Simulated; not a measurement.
Consider C.

Input file:

```
crystal:
  lattice:
    - [2.5221, 0.0, 0.0]
    - [-1.26105, 2.1842026709, 0.0]
    - [0.0, 0.0, 4.1186]
  atoms:
    - { symbol: C, spin: 0.501, spin_axis: [0.354, 0.354, 0.0], position_ang: [1.26105, 0.728067557, 3.8611875] }
    - { symbol: C, spin: 0.25, spin_axis: [-0.177, -0.177, 0.0], position_ang: [0.0, 1.456135114, 1.8018875] }
    - { symbol: C, spin: 0.501, spin_axis: [0.354, 0.354, 0.0], position_ang: [1.26105, 0.728067557, 2.3167125] }
    - { symbol: C, spin: 0.25, spin_axis: [-0.177, -0.177, 0.0], position_ang: [0.0, 1.456135114, 0.2574125] }
hamiltonian:
  xc: rpbe
  pseudopotentials: { kind: nc }
  dispersion: d3bjatm
magnetization:
  noncollinear: true
  spin_orbit: false
kpoints:
  mp_grid: { grid: [12, 12, 7] }
scf:
  occupations: { method: fermi_dirac, width: 0.15 }
output:
  forces: true
  stress: true
  eigenvalues: true
  write_density: true
  write_potential: true
  elf: true
  volumetric_format: npy
```

Launched as:

```sh
dft run input.yaml --threads 2 --pin off --max-ram 5120MiB --backend cpu --events-out ev --progress --plain --runs-dir out
```

Below, planes, directions and counts refer to the conventional cell (a = 2.52 Å, b = 2.52 Å, c = 4.12 Å, α = 90.00°, β = 90.00°, γ = 120.00°).

Space group P6₃/mmc; computed pressure about −12 GPa in this cell; the program warned that a starting moment wasn't kept.

All numbers below come from an electronic-structure code, Kohn-Sham DFT of a periodic cell, RPBE with D3(BJ)-ATM, NC.

Predict the valence pseudo-density and electron localisation function between the atoms.

C–C (1.54 Å): the density is about 1.6 e/Å³ at the midpoint; the ELF peaks at about 0.95 between the atoms (a covalent bond).

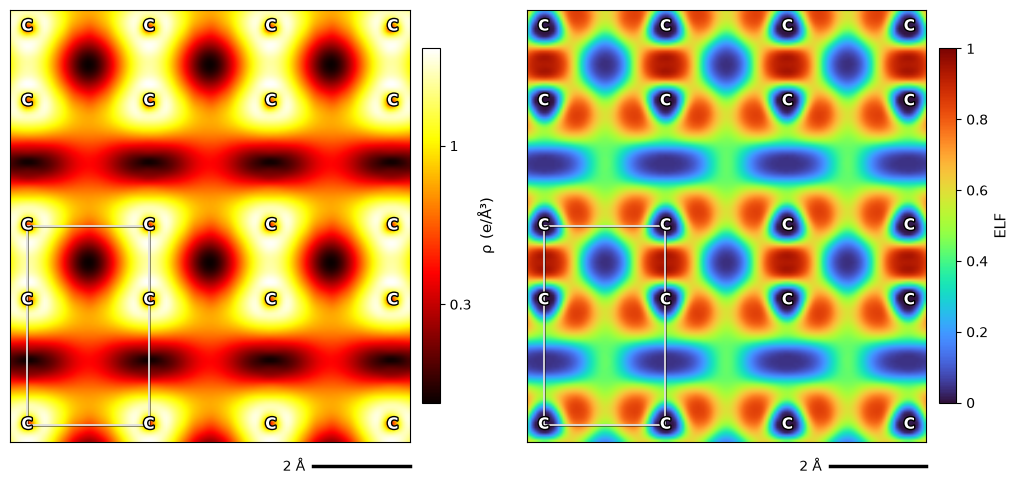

Computed valence pseudo-density and electron localisation function on the (010) plane of the conventional cell, in this order. Atoms just off the plane (C, 0.7 Å away) can leave unmarked features too.

Core electrons are replaced by pseudopotentials, and the valence fields are smoothed inside the atomic spheres.

A run of the calculation behind this (4 atoms in its input) took 31 s of wall time on 2 threads of Arm Neoverse V2. The host was shared with other jobs. The program was a development build.
